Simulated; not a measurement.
Run report: Al₃Cu, geometry relaxation (part 1 of 2)

Al₃Cu (16 atoms in the cell), computed with DFT, PBE, plane waves, PAW, no spin polarisation.

The structure derives from a Materials Project entry. Figures and captions count atoms from 1; the log counts them from 0 in places.

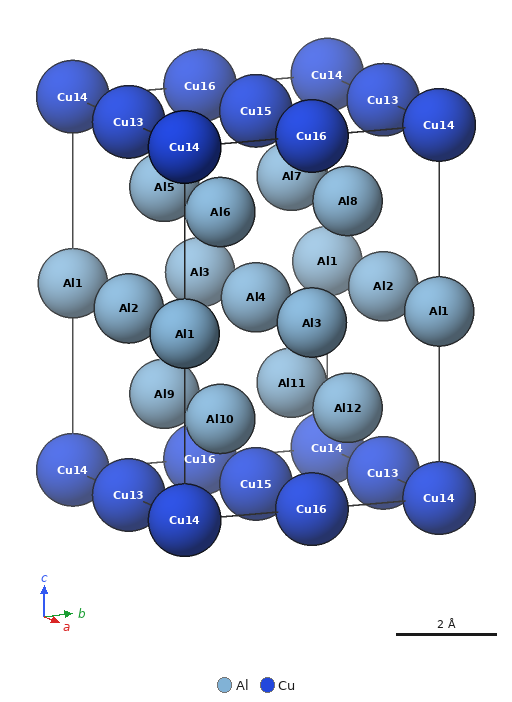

**Figure 1.** The structure as given in the input (spheres-only view of the cell of the calculation, seen slightly off an axis; atoms are numbered from 1 in the order of the input).

The input:
```yaml
crystal:
  lattice:
    - [0.0, -5.6059575981, 0.0]
    - [-5.6059575981, 0.0, 0.0]
    - [0.0, 0.0, -7.6757986865]
  atoms:
    - { symbol: Al, position: [0.0, 0.0, 0.5] }
    - { symbol: Al, position: [0.5, 0.0, 0.5] }
    - { symbol: Al, position: [0.0, 0.5, 0.5] }
    - { symbol: Al, position: [0.5, 0.5, 0.5] }
    - { symbol: Al, position: [0.25, 0.25, 0.777216402] }
    - { symbol: Al, position: [0.75, 0.25, 0.777216402] }
    - { symbol: Al, position: [0.25, 0.75, 0.777216402] }
    - { symbol: Al, position: [0.75, 0.75, 0.777216402] }
    - { symbol: Al, position: [0.25, 0.25, 0.222783598] }
    - { symbol: Al, position: [0.75, 0.25, 0.222783598] }
    - { symbol: Al, position: [0.25, 0.75, 0.222783598] }
    - { symbol: Al, position: [0.75, 0.75, 0.222783598] }
    - { symbol: Cu, position: [0.5, 0.0, 0.0] }
    - { symbol: Cu, position: [1.0, 0.0, 0.0] }
    - { symbol: Cu, position: [0.5, 0.5, 0.0] }
    - { symbol: Cu, position: [1.0, 0.5, 0.0] }
basis:
  ecutwfc: 420
kpoints:
  mp_grid: { grid: [6, 6, 6] }
hamiltonian:
  xc: pbe
scf:
  occupations: { method: gaussian, width: 0.1 }
output:
  forces: true
  eigenvalues: true
  stress: true
relax:
  adjacent_minimum: "off"
  f_tol: 0.015
  max_steps: 60
  cell: { stress_tol: 0.15 }
accuracy: high
```

Hardware: 2 threads of AMD EPYC (Zen 3), 32 GiB of memory available, shared host.

Launch command:
```bash
dft run input.yaml --threads 2 --pin off --max-ram 5120MiB --backend cpu --events-out ev --progress --plain --runs-dir out
```

The program's output:
```
Engine: dft, x86_64-unknown-linux-gnu
Pseudopotentials: kind: paw
Pseudopotential: Al, paw, valence charge 3, recommended cutoff 420 eV (normal), Al.paw
Pseudopotential: Cu, paw, valence charge 19, recommended cutoff 420 eV (normal), Cu.paw
Functional definition: PBE
  parameter kappa = 0.804
  parameter beta = 0.06672455060314922
  exchange = pbe_x(kappa = kappa, mu = beta*pi^2/3)
  correlation = pbe_c(beta = beta)
Crystal: 16 atoms, lattice volume = 241.225 Å³
Basis set: ecut = 420 eV, 4757 PW (Γ), exchange–correlation on 90×90×120 points (8 copies of the dense FFT grid, shifted against one another)
Bands: 72, of which v1, the nominal top of the filled ones, is band 56 counted from 1 (55 counted from 0)
Symmetry: 64 space group operations
Space group: P4/mmm (ITA 123), of the structure as read, at distance tolerance 6.2e-5 Å
k-points: 40 of 216
Non-local potential: Al, projectors of the file, l = 0: 2, l = 1: 2, l = 2: 1
Non-local potential: Cu, projectors of the file, l = 0: 3, l = 1: 2, l = 2: 3, l = 3: 1
PAW form: soft (Blöchl's): semilocal exchange-correlation on the pseudo side does not see the compensation charge
PAW one-centre angular grid: Al, 110 points (default); XC on 64 Gauss nodes
PAW one-centre angular grid: Cu, 590 points (default); XC on 64 Gauss nodes
Initial density: superposition of atomic densities (neutral atoms: chi_scale 0, normalization atom), corrected by the library's trained network
Initial wavefunctions: pseudopotential atomic-orbital guess
Functional: x = pbe(κ = 0.804, μ = 0.2195149727645171), c = pbe(β = 0.06672455060314922)
SCF iter   1: F=—  HF=-32952.195701 eV  |F-HF|=—  |Δ(HF+E_count)|=         —  Δρ=1.56e-3  dr2=2.46e-2  ethr=1.77e-3  ⟨swp⟩=8.2  Hψ=12356  notcnv=0  defer=18
preconditioner: auto → Kerker (q_TF=auto, 2.401 Å⁻¹)  [metal: Δε(μ)=0.011 eV  Ē_g=6.805 eV  σ=0.100 eV  W_gap=0.06  n_scr=56 (ndim 8)  ℏωp=21.4 eV  f_vac=0.000  D(μ)=5.31/eV (n_scr^D=36)]
SCF iter   2: F=—  HF=-32952.194809 eV  |F-HF|=—  |Δ(HF+E_count)|=   8.92e-4  Δρ=1.08e-3  dr2=1.57e-2  ethr=2.20e-5  ⟨swp⟩=1.9  Hψ=3582  notcnv=0  defer=23
SCF iter   3: F=—  HF=-32952.192976 eV  |F-HF|=—  |Δ(HF+E_count)|=   1.83e-3  Δρ=8.09e-4  dr2=9.20e-4  ethr=1.40e-5  ⟨swp⟩=2.0  Hψ=3827  notcnv=0  defer=23
SCF iter   4: F=—  HF=-32952.192779 eV  |F-HF|=—  |Δ(HF+E_count)|=   1.97e-4  Δρ=2.18e-4  dr2=1.17e-4  ethr=8.21e-7  ⟨swp⟩=2.1  Hψ=4075  notcnv=0  defer=23
SCF iter   5: F=—  HF=-32952.192750 eV  |F-HF|=—  |Δ(HF+E_count)|=   2.87e-5  Δρ=5.97e-5  dr2=7.83e-6  ethr=1.04e-7  ⟨swp⟩=2.0  Hψ=3750  notcnv=0  defer=23
SCF iter   6: F=—  HF=-32952.192739 eV  |F-HF|=—  |Δ(HF+E_count)|=   1.14e-5  Δρ=1.12e-5  dr2=5.12e-7  ethr=6.99e-9  ⟨swp⟩=2.2  Hψ=3795  notcnv=0  defer=23
SCF iter   7: F=-32952.192738 eV  HF=-32952.192739 eV  |F-HF|=6.29e-8  |Δ(HF+E_count)|=   9.93e-8  Δρ=3.21e-6  dr2=5.83e-8  ethr=8.93e-11  ⟨swp⟩=10.4  Hψ=11471  notcnv=0
SCF 1 converged in 7 iterations: F = -32952.192738 eV  dr2 = 5.83e-8
  greatest PAW one-centre occupation: 1.000 electrons in one spin orbital (limit 2), on the Cu atom at site 15 (counted from 0), in its partial waves of l = 0
relax step   1: F+E_penalty+E_count = -32952.19273847 eV  Δ(F+E_penalty+E_count) = +0.000e0 eV  max|allowed force component| = 4.779e-4 eV/Å  Δτ_max = 0.0000 Å  P = +0.156 GPa  Ω = 241.225 Å³  (7 SCF iters, dr2 threshold 1.00e-7 eV, accepted)
Crystal: 16 atoms, lattice volume = 241.587 Å³
Initial density: handed on by an earlier stage of this run
Initial wavefunctions: those handed on with the density
iter 1 solved again at ethr=3.66e-7 eV; its pass at ethr=3.10e-3 eV (dr2=4.10e-4 eV) is discarded
SCF iter   1: F=—  HF=-32952.193728 eV  |F-HF|=—  |Δ(HF+E_count)|=         —  Δρ=4.25e-4  dr2=3.55e-4  ethr=3.66e-7  ⟨swp⟩=2.2  Hψ=12028  notcnv=0
preconditioner: auto → Kerker (q_TF=auto, 2.400 Å⁻¹)  [metal: Δε(μ)=0.016 eV  Ē_g=6.793 eV  σ=0.100 eV  W_gap=0.09  n_scr=56 (ndim 8)  ℏωp=21.4 eV  f_vac=0.000  D(μ)=5.71/eV (n_scr^D=36)]
SCF iter   2: F=—  HF=-32952.193689 eV  |F-HF|=—  |Δ(HF+E_count)|=   3.89e-5  Δρ=1.07e-4  dr2=2.73e-5  ethr=3.17e-7  ⟨swp⟩=2.0  Hψ=3676  notcnv=0
SCF iter   3: F=—  HF=-32952.193653 eV  |F-HF|=—  |Δ(HF+E_count)|=   3.62e-5  Δρ=7.94e-5  dr2=1.74e-5  ethr=2.44e-8  ⟨swp⟩=2.2  Hψ=4494  notcnv=0
SCF iter   4: F=—  HF=-32952.193650 eV  |F-HF|=—  |Δ(HF+E_count)|=   2.69e-6  Δρ=2.30e-5  dr2=1.19e-6  ethr=1.55e-8  ⟨swp⟩=2.0  Hψ=3785  notcnv=0
iter 5 did not close the SCF: its close was put off for the readings that it lacked (scf_convergence_deferred on its scf_iter line)
SCF iter   5: F=-32952.193650 eV  HF=-32952.193650 eV  |F-HF|=4.56e-8  |Δ(HF+E_count)|=   2.54e-8  Δρ=2.70e-6  dr2=3.74e-8  ethr=1.07e-9  ⟨swp⟩=1.8  Hψ=3078  notcnv=0
SCF iter   6: F=-32952.193650 eV  HF=-32952.193650 eV  |F-HF|=5.06e-9  |Δ(HF+E_count)|=   9.30e-9  Δρ=8.98e-7  dr2=3.35e-9  ethr=3.34e-11  ⟨swp⟩=2.9  Hψ=9339  notcnv=0
SCF 2 converged in 6 iterations: F = -32952.193650 eV  dr2 = 3.35e-9
relax step   2: F+E_penalty+E_count = -32952.19365046 eV  Δ(F+E_penalty+E_count) = -9.120e-4 eV  max|allowed force component| = 4.646e-3 eV/Å  Δτ_max = 0.0003 Å  P = -0.002 GPa  Ω = 241.587 Å³  energy of the carried Pulay correction = -1.852e-4 eV  (6 SCF iters, dr2 threshold 2.54e-7 eV, accepted)
Initial wavefunctions: pseudopotential atomic-orbital guess (no wavefunctions were taken with the density)
iter 1 solved again at ethr=1.61e-6 eV; its pass at ethr=3.10e-3 eV (dr2=1.81e-3 eV) is discarded
SCF iter   1: F=—  HF=-32952.193829 eV  |F-HF|=—  |Δ(HF+E_count)|=         —  Δρ=4.67e-6  dr2=1.77e-8  ethr=1.61e-6  ⟨swp⟩=2.3  Hψ=16949  notcnv=0
eigensolver tolerance schedule: the retry pair's looser diagonalisation over-reported the residual by 101840.27 of it (diagonalisation noise at an unbounded share of the residual, at the tolerance the schedule requests for it); recorded, not acted on — ethr = c·dr2/N_el stays at c = 1.0e-1
preconditioner: auto → Kerker (q_TF=auto, 2.400 Å⁻¹)  [metal: Δε(μ)=0.016 eV  Ē_g=6.791 eV  σ=0.100 eV  W_gap=0.09  n_scr=56 (ndim 8)  ℏωp=21.4 eV  f_vac=0.000  D(μ)=5.72/eV (n_scr^D=36)]
SCF iter   2: F=—  HF=-32952.193824 eV  |F-HF|=—  |Δ(HF+E_count)|=   4.46e-6  Δρ=2.46e-6  dr2=3.21e-9  ethr=1.58e-11  ⟨swp⟩=3.2  Hψ=6914  notcnv=0
iter 3 did not close the SCF: its close was put off for the readings that it lacked (scf_convergence_deferred on its scf_iter line)
SCF iter   3: F=-32952.193825 eV  HF=-32952.193825 eV  |F-HF|=1.80e-9  |Δ(HF+E_count)|=   9.82e-9  Δρ=9.81e-7  dr2=4.47e-10  ethr=2.86e-12  ⟨swp⟩=2.7  Hψ=4582  notcnv=0
iter 4 did not close the SCF: its close was put off for the readings that it lacked (scf_convergence_deferred on its scf_iter line)
SCF iter   4: F=-32952.193825 eV  HF=-32952.193825 eV  |F-HF|=1.46e-11  |Δ(HF+E_count)|=   1.75e-9  Δρ=4.12e-7  dr2=1.75e-10  ethr=1.00e-12  ⟨swp⟩=2.5  Hψ=4464  notcnv=0
iter 5 did not close the SCF: its close was put off for the readings that it lacked (scf_convergence_deferred on its scf_iter line)
SCF iter   5: F=-32952.193825 eV  HF=-32952.193825 eV  |F-HF|=0.00e0  |Δ(HF+E_count)|=  1.60e-10  Δρ=6.49e-8  dr2=6.36e-12  ethr=1.00e-12  ⟨swp⟩=1.0  Hψ=2880  notcnv=0
iter 6 did not close the SCF: its close was put off for the readings that it lacked (scf_convergence_deferred on its scf_iter line)
SCF iter   6: F=-32952.193825 eV  HF=-32952.193825 eV  |F-HF|=3.64e-11  |Δ(HF+E_count)|=  7.28e-12  Δρ=1.31e-8  dr2=3.19e-13  ethr=1.00e-12  ⟨swp⟩=1.0  Hψ=2880  notcnv=0
SCF iter   7: F=-32952.193825 eV  HF=-32952.193825 eV  |F-HF|=7.28e-12  |Δ(HF+E_count)|=  7.28e-12  Δρ=3.18e-9  dr2=3.16e-14  ethr=1.00e-12  ⟨swp⟩=2.9  Hψ=6674  notcnv=0
SCF 3 converged in 7 iterations: F = -32952.193825 eV  dr2 = 3.16e-14
relax step   3: F+E_penalty+E_count = -32952.19382451 eV  Δ(F+E_penalty+E_count) = -1.741e-4 eV  max|allowed force component| = 4.652e-3 eV/Å  Δτ_max = 0.0000 Å  P = -0.001 GPa  Ω = 241.587 Å³  stress off target by 7.16e-2 GPa  SCF on the basis re-selected at this cell (its energy is not comparable with the rows above)  (7 SCF iters)
```

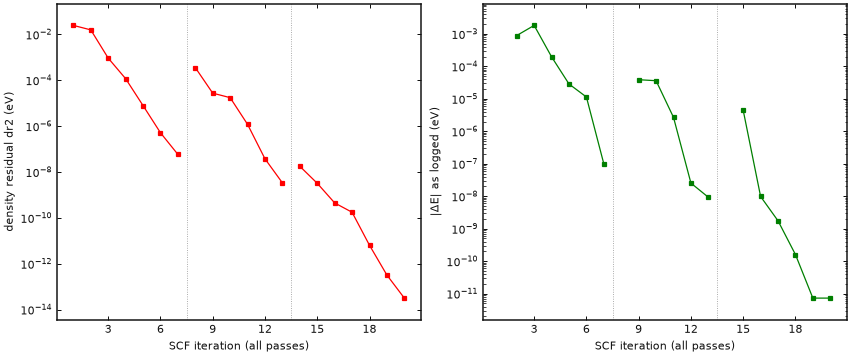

**Figure 2.** Convergence of the self-consistent field: density residual dr2 and size of the energy change against the SCF iteration. The dotted lines part the SCF passes of the relaxation: geometry steps, rejected trials and re-solves on a re-selected basis. The passes take 7, 6 and 7 iterations.

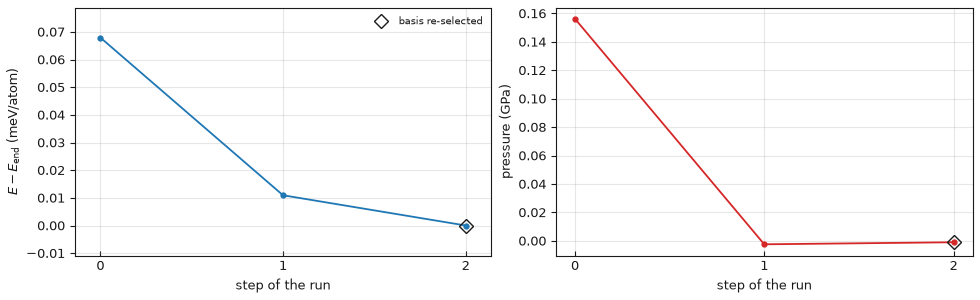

**Figure 3.** Progress of the relaxation, step by step (the first geometry is step 0 here and step 1 in the log). The energy falls by 0.1 meV per atom in 1 geometry step. Largest force component: 0.00048 eV/Å at the start, 0.0047 eV/Å at the end. Pressure: 0.16 GPa at the start and 0.00 GPa at the end. No atom moves by more than 0.005 Å relative to the cell. A last SCF at the same geometry on a re-selected plane-wave basis shifts the energy by next to nothing (0.0 meV per atom).

```
basis re-selected at this cell: Δ(F+E_penalty+E_count) = -1.741e-4 eV, ΔP = +0.001 GPa vs the last step (what re-selecting the basis moved, of the pressure what is left beyond the Pulay correction that the steps carried, after the strain that the cell walked since its last selection, with what the two solves' SCF thresholds leave and, on support functions, any second-order correction that the steps lacked; it is no measure of the basis error at this ecutwfc). This SCF's stress stands 7.16e-2 GPa from its target on what of the cell is left free (relax.cell.stress_tol is 1.50e-1 GPa) and its largest allowed force component is 4.65e-3 eV/Å (relax.f_tol is 1.50e-2 eV/Å): within both
SCF converged after 7 iterations
Free energy (F): -32952.193825 eV
Harris-Foulkes:  -32952.193825 eV  (|F-HF|=7.28e-12)
Internal energy: -32952.165236 eV  (E = F + TS)
E sigma→0 (E₀):  -32952.179530 eV
Entropy (-TS):   -0.028589 eV (-1.787 meV/atom)
Fermi energy:    9.886726 eV
--- Per-component energies (eV) ---
  E_band       = -1829.951340
  E_kinetic    = 1474.727002
  E_local      = -30202.497445  (includes V_loc(G=0)·N_el)
  E_nonlocal   = 1670.548309
  E_hartree    = 13937.629080
  E_xc         = -837.910638
  E_vxc        = -813.686353  (∫ρ·V_xc dr)
  E_paw        = -12250.207429  (= ΣΔE_a)
  E_vpaw       = -1834.302186  (= ΣTr[D̂ρ^β])
  E_aug_tail   = 0.001157  (compensation charges beyond the density's cutoff)
  E_ewald      = -6744.455272
  E_smearing   = -0.028589  (= −TS)
  E_closure    = 0.000000  (closes the sum)
  Σ components = -32952.193825   (vs F -32952.193825, Δ=0.00e0)
```

Timing: the run behind this (16 atoms in its input) took 53 s of wall time on 2 threads of AMD EPYC 7R43 (Zen 3). The machine was shared, and the program was a development build.
